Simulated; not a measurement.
# How long are the bonds of GaSb₀.₃₁₂P₀.₆₈₈?

A zinc-blende alloy, GaSb₀.₃₁₂P₀.₆₈₈, in a cell of 32 atoms, relaxed to a mean lattice constant of 5.722 Å. Calculated with the PBE functional (a plane-wave cutoff of 300 eV and 3 × 2 × 2 k-points). The mixed sites were filled with the most evenly mixed of several hundred random fillings, and cell and atoms were relaxed.

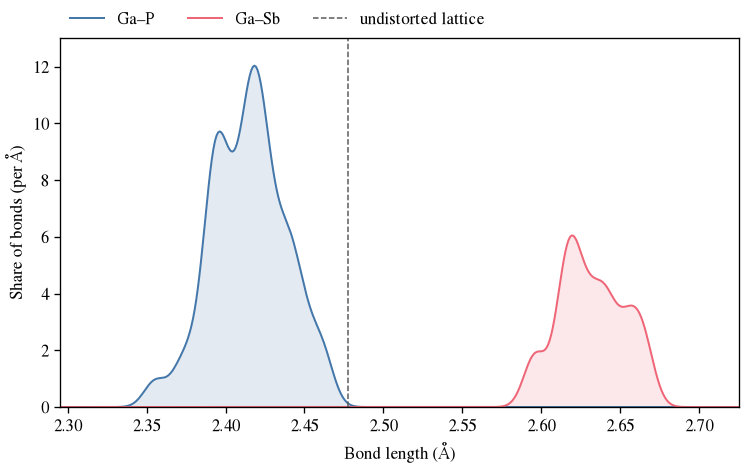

Ga–P bonds average 2.415 Å and Ga–Sb bonds 2.632 Å. On the undistorted lattice of this size all of them would measure 2.478 Å (dashed). X-ray diffraction sees that mean lattice; the bonds keep much of their own lengths by bending the angles. The curves are smoothed by 0.007 Å.

Cost of the run (cell relaxation, PBE, Ga16Sb5P11, 32 atoms, k-mesh 3×2×2, cutoff 300 eV): 71 s of wall time on 8 threads of Intel Xeon at 2.70GHz, shared host.
